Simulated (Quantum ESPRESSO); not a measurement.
# WS₂: electron bands

A single layer of WS₂ with a hexagonal cell, 3.2 Å from its lowest to its highest nuclei; a = 3.115 Å in the plane. The bands below were calculated in Quantum ESPRESSO with the PBEsol functional and spin–orbit coupling (a plane-wave cutoff of 1007 eV and 12 × 12 × 1 k-points). Zero is the top of the valence band.

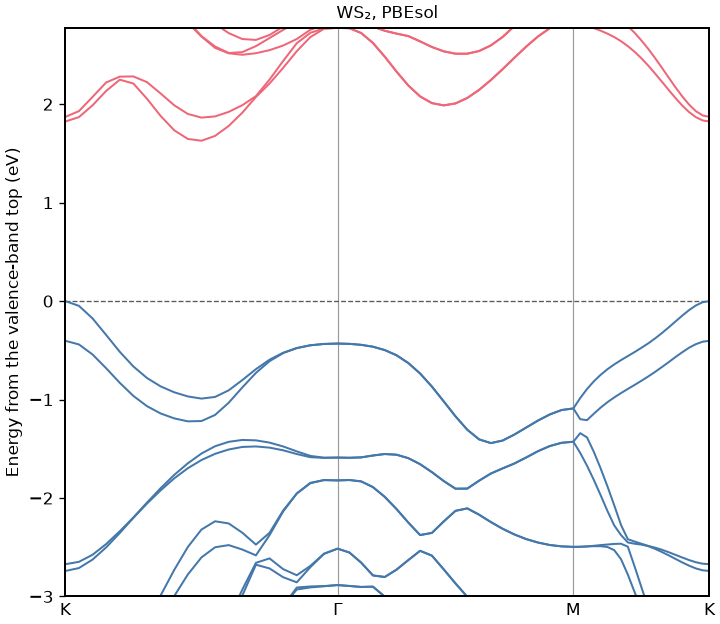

On the lines shown, the highest filled state is at K, the lowest empty one between K and Γ (about 50 % of the way from K). The gap between them is 1.63 eV and indirect; the smallest vertical gap is 1.82 eV, at K. PBEsol as a rule gives too small a gap, so the measured one is probably larger.

| point | highest filled (eV) | lowest empty (eV) | difference (eV) |
| --- | --- | --- | --- |
| K | 0.00 | 1.82 | 1.82 |
| Γ | −0.43 | 2.77 | 3.21 |
| M | −1.09 | 2.85 | 3.94 |

Some of these levels lie outside the frame of the plot.

Wall times in the study that this comes from, which may hold more runs than are used here (Quantum ESPRESSO's pw.x, PBEsol, spin-orbit, WS2, 3 atoms, cutoff 1006.8 eV), all on 8 MPI ranks of Arm Neoverse V2, shared host:

| run | k-mesh | wall time |
| --- | --- | --- |
| SCF | 12×12×1 | 96 s |
| bands at fixed density | – | 2.7 min |

Each time is that of one step. Some steps read the files of earlier runs, which need not all be listed here.

[This study's Quantum ESPRESSO runs used version 7.5.]
